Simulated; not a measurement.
## SiC (Moissanite): band gap by G0W0 on HSE06

Aim: the quasiparticle gap of SiC (Moissanite), starting from HSE06.

Main program and level: unnamed code; HSE06, then G0W0 on it, plane waves, PAW.

**What was measured.**

- Gap 3.02 eV: band gap at cryogenic temperature; bulk crystal (literature value) (quoted in “Silicon carbide diodes for neutron detection”, 2020, arxiv:2009.14696).

- Gap 3.03 eV: indirect gap, experimental literature value; quoted from earlier experiment; bulk crystal (quoted in “Charge spill-out and work function of few-layer graphene on SiC(0001)”, 2018, arxiv:1806.04908).

- Gap 3 eV: optical absorption onset, approximate; UV-Vis-NIR transmission; bulk crystal (400 micron semi-insulating 6H-SiC wafer) (“Effects of energetic ion irradiation on WSe2/SiC heterostructures”, 2017, pmc:5482891).

Report form: the programs' logs are mostly left out.

In doubt: masses and optical values from hybrid runs of this build are listed as unsure (step 3), which bears on the screening that GW takes from such a start.

### 1. The starting structure

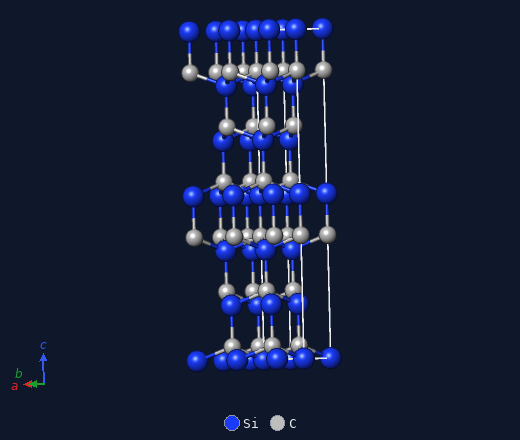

The starting structure, seen from a free direction (silicon blue, carbon light grey). 2×2×1 cells are drawn. Bonds to atoms that aren't drawn are left out. Some periodic images of atoms are drawn too.

The cell and positions come from the Crystallography Open Database and are kept as given unless a step says otherwise. The default PAW set here is soft_2. Its files were made with PBE.

### 2. The starting point: HSE06

HSE06 mixes in a quarter of exact exchange at short range. Exchange couples all pairs of k points, which makes a full band path dear, so levels are read on the mesh and at chosen points.

This step: DFT, HSE06, plane waves, PAW.

File input.yaml:

```yaml
crystal:
  lattice:
    - [3.081, 0.0, 0.0]
    - [-1.5405, 2.6682242691, 0.0]
    - [0.0, 0.0, 15.1248]
  atoms:
    - { symbol: Si, position: [0.0, 0.0, 0.0] }
    - { symbol: Si, position: [0.0, 0.0, 0.5] }
    - { symbol: Si, position: [0.3333333333, 0.6666666667, 0.1664] }
    - { symbol: Si, position: [0.6666666667, 0.3333333333, 0.6664] }
    - { symbol: Si, position: [0.6666666667, 0.3333333333, 0.3329] }
    - { symbol: Si, position: [0.3333333333, 0.6666666667, 0.8329] }
    - { symbol: C, position: [0.3333333333, 0.6666666667, 0.0412] }
    - { symbol: C, position: [0.6666666667, 0.3333333333, 0.5412] }
    - { symbol: C, position: [0.6666666667, 0.3333333333, 0.208] }
    - { symbol: C, position: [0.3333333333, 0.6666666667, 0.708] }
    - { symbol: C, position: [0.0, 0.0, 0.3746] }
    - { symbol: C, position: [0.0, 0.0, 0.8746] }
kpoints:
  mp_grid: { grid: [6, 6, 2] }
  band_path:
    path:
      - [0.0, 0.0, 0.0]
      - [0.5, 0.0, 0.0]
      - [0.33333333, 0.33333333, 0.0]
      - [0.0, 0.0, 0.5]
      - [0.5, 0.0, 0.5]
      - [0.33333333, 0.33333333, 0.5]
      - [0.5, 0.0, 0.2]
    npoints: 1
hamiltonian:
  xc: hse06
scf:
  occupations: { method: fixed }
  n_extra_bands: 8
output:
  eigenvalues: true
```

On the command line:

```
$ dft run input.yaml --threads 4 --pin off --max-ram 138240MiB --backend cuda --events-out ev --progress --plain --runs-dir out --devices 1 --max-vram 26GiB
```

The job ended after 28 s (1 × NVIDIA H100 80GB HBM3 (shared by 3 runs) with 4 threads of AMD EPYC 7R13 (Zen 3), shared host; peak memory 1.5 GiB).

Numbers from this step:

- gap: 2.903 eV
- valence top at: Γ
- conduction bottom at: M
- least direct gap: 4.116 eV
- exact-exchange fraction: 0.25

The gap is indirect, with the least direct gap 1.21 eV higher.

### 3. The quasiparticle correction

G0W0 replaces the xc potential by the self-energy, built once from these orbitals. Only a window of levels is corrected, while the sums run over the empty bands that the input names. This step takes hard PAW files.

This step: G0W0 on HSE06, plane waves, PAW.

Changes to input.yaml since step 2:

```diff
@@ -20,18 +20,12 @@
   mp_grid: { grid: [6, 6, 2] }
-  band_path:
-    path:
-      - [0.0, 0.0, 0.0]
-      - [0.5, 0.0, 0.0]
-      - [0.33333333, 0.33333333, 0.0]
-      - [0.0, 0.0, 0.5]
-      - [0.5, 0.0, 0.5]
-      - [0.33333333, 0.33333333, 0.5]
-      - [0.5, 0.0, 0.2]
-    npoints: 1
 hamiltonian:
   xc: hse06
+  pseudopotentials: { kind: paw, source: dft }
 scf:
   occupations: { method: fixed }
-  n_extra_bands: 8
-output:
-  eigenvalues: true
+gw:
+  n_empty_bands: 739
+  ecut_chi: 190.0
+  qp_bands: [v4, c4]
+  qp_kpoints: band_edges
+  screening: { model: contour_deformation }
```

Run time: 3 min. Hardware: 1 × NVIDIA H100 80GB HBM3 (shared by 3 runs) with 4 threads; peak memory 4.4 GiB; 4 min of CPU time.

Numbers from this step:

```
bands summed                                 : 763
RPA ε∞ on this mesh (eigenvalues)            : 5.665, 5.755, 5.755
plane waves in the screening matrix          : 747
q-points in the mesh                         : 72
G0W0 gap on the mesh                         : 3.297 eV
k of the valence top                         : 0, 0, 0
k of the conduction bottom                   : 0, -0.5, 0
starting gap on the mesh                     : 2.904 eV
Z at the valence top                         : 0.8108
Z at the conduction bottom                   : 0.8343
least direct G0W0 gap on the computed points : 4.544 eV
```

The gap on the mesh goes from 2.90 eV to 3.30 eV, a correction of +0.39 eV. Between the two edge states, bare exchange in place of the xc potential would open the gap by 6.12 eV, and correlation takes back 5.73 eV.

Limits: finite bands, cutoff and mesh. v1 is the top filled band, c1 the lowest empty one. Levels before and after the correction, in eV, zero at the valence-band top of each column:

```tsv
	conduction bottom	valence top
HSE06	2.90	0.00
G0W0	3.30	0.00
```

```tsv
	level	occupation	energy (eV)
HSE06	Γ v3	2	-0.032
HSE06	Γ v2-v1	2	0.000
HSE06	Γ c1	0	6.346
HSE06	Γ c2	0	6.526
HSE06	Γ c3	0	6.944
HSE06	(0 -0.5 0) v3	2	-1.941
HSE06	(0 -0.5 0) v2	2	-1.785
HSE06	(0 -0.5 0) v1	2	-1.221
HSE06	(0 -0.5 0) c1	0	2.904
HSE06	(0 -0.5 0) c2	0	3.118
HSE06	(0 -0.5 0) c3	0	4.217
G0W0	Γ v3	2	-0.028
G0W0	Γ v2-v1	2	0.000
G0W0	Γ c1	0	6.766
G0W0	Γ c2	0	6.939
G0W0	Γ c3	0	7.346
G0W0	(0 -0.5 0) v3	2	-1.975
G0W0	(0 -0.5 0) v2	2	-1.808
G0W0	(0 -0.5 0) v1	2	-1.247
G0W0	(0 -0.5 0) c1	0	3.297
G0W0	(0 -0.5 0) c2	0	3.514
G0W0	(0 -0.5 0) c3	0	4.619
```

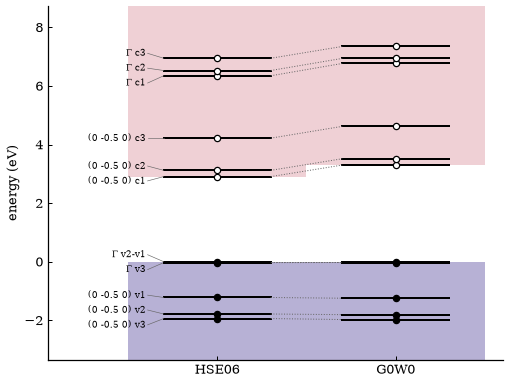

Levels before and after the correction. Shaded: valence and conduction bands. Filled marks are occupied levels, open marks empty ones.

The parts of the quasiparticle energy at the two band edges (eV; QP = start + Σx + Σc − Vxc):

```tsv
run	edge	start	Σx	Σc	Vxc	Z	QP
G0W0	valence top	8.94	-18.32	1.74	-16.28	0.81	8.64
G0W0	conduction bottom	11.85	-7.16	-3.98	-11.24	0.83	11.94
```

For a hybrid start, Vxc holds its share of exact exchange.

### 4. Outcome

```json
{"HSE06 gap": "2.90 eV, indirect", "G0W0 gap on the mesh": "3.30 eV, from k = Γ to k = (0.000, -0.500, 0.000)", "GW settings": "6×6×2 mesh, 739 empty bands, screening to 190 eV, hard PAW files", "known limits": "not at the basis limit"}
```

In words: G0W0 changes the gap by +0.39 eV, from 2.90 eV to 3.30 eV on the mesh: the valence edge shifts by −0.30 eV and the conduction edge by +0.09 eV on the run's own scale. Z is 0.81 and 0.83 at the edges, as usual for well-defined quasiparticles. The GW step took 3 min, about 6.2 times the 28 s of the HSE06 step. Bands and cutoff are finite, so the gap is not at the basis limit. The miss can reach some tenths of an eV and take either sign; the mesh is an error of its own. Against experiment, by G0W0@HSE06: the gap of 3.30 eV lies +0.28 eV from the measured 3.02 eV (kind not stated, quoted 2020); the gap of 3.30 eV lies +0.27 eV from the measured 3.03 eV (indirect, quoted 2018); the gap of 3.30 eV lies +0.30 eV from the measured 3 eV (optical, 2017). An exciton line or allowed optical edge lies below the quasiparticle gap by the binding energy; a forbidden edge can push the onset above it. The calculation has static nuclei and no excitons; a measured gap holds zero-point and thermal motion, which mostly lowers it.

[Paths, hosts, dates, memory and timing lines, banners, echoed tables and standing remarks are left out of the program output.]

[Logs are printed without paths, hosts, clocks, repeated set-up lines and the standing remarks that a program may print on its own settings, such as how far it seeks lower states.]

[Runs of the session that timed out or met a known fault of the program may be left out.]

[Cells called generated may have been cut or substituted from an entry of the Crystallography Open Database or the Materials Project.]

[Hosts, paths, dates, database ids (printed as entryN), source tags and the programs' standing remarks are cut or masked in the printed files.]
